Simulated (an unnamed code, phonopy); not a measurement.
## MoS2: gap against volume, fitted and tested on a withheld row

The database entry behind the starting cell differs from later determinations by our own check (about 0.3 % long), so it need not match the best structure at ambient conditions.

System: MoS2, 2 Mo and 4 S in the cell, space group P6_3/mmc. From the study “MoS2 (P6_3/mmc): phonons against volume”.

Method: DFT PBEsol, scalar-relativistic, plane waves, PAW; PAW set soft_1 (unnamed code). Settings shared by all rows: cutoff 420 eV.

The table, with one value held back:

```
volume (Å³/atom)  gap (eV)
          17.381         ?
           17.65     0.909
          17.919     0.981
          18.188     1.053
          18.456     1.123
          18.815     1.213
```

Q: What gap should the row at volume = 17.381 Å³/atom hold? Fit a suitable law to the other rows.

**Law.** While the same band edges bound the gap, it moves smoothly with the deformation; a parabola in u = ln(V/18.188) holds the slope and its change. In symbols, E_g = c0 + c1 u + c2 u², with gap in eV.

**Fit.** Least squares on 5 rows gives c0 = 1.05298, c1 = 4.76925 and c2 = -1.21203.

```
volume (Å³/atom)          u  computed     fit  computed − fit
           17.65  -0.030026     0.909  0.9087          0.0003
          17.919    -0.0149     0.981  0.9816         -0.0006
          18.188          0     1.053  1.0530          0.0000
          18.456   0.014627     1.123  1.1225          0.0005
          18.815   0.033892     1.213  1.2132         -0.0002
```

The slope at u = 0 is 4.77 eV per unit of ln V, the volume deformation potential of the gap.

**Prediction.** At volume = 17.381 Å³/atom, u = -0.045384, so the law predicts 0.8340 eV. The computed value is 0.836 eV, 0.0020 above the prediction (0.2 % of it). The row lies beyond the fitted rows, so this is an extrapolation. The miss is 4.8 times the rms residual of the fit, 0.0004.

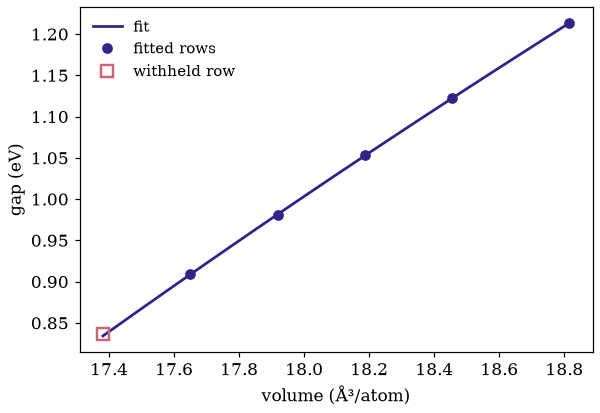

The rows, the fitted law and the withheld row.

Wall times in the study that this comes from, which may hold more runs than are used here (unnamed code, PBEsol, MoS2, 6 atoms, cutoff 420 eV), all on 1 × NVIDIA GB200 with 18 threads of Arm Neoverse V2, shared host:

| run | k-mesh | q-mesh | runs | wall time |
| --- | --- | --- | --- | --- |
| SCF | 6×6×2 | – | 1 | 1.4 s |
| cell relaxation | 12×12×4 | – | 7 | 2.4 to 5.3 s each |
| DFPT phonons | 12×12×4 | 3×3×1 | 6 | 15 to 16 s each |

[Logs are printed without paths, hosts, clocks, repeated set-up lines and the standing remarks that a program may print on its own settings, such as how far it seeks lower states.]

[Hosts, paths, dates, database ids (printed as entryN), source tags and the programs' standing remarks are cut or masked in the printed files.]

[A step with changed settings may run another functional than the one named; its input shows which.]
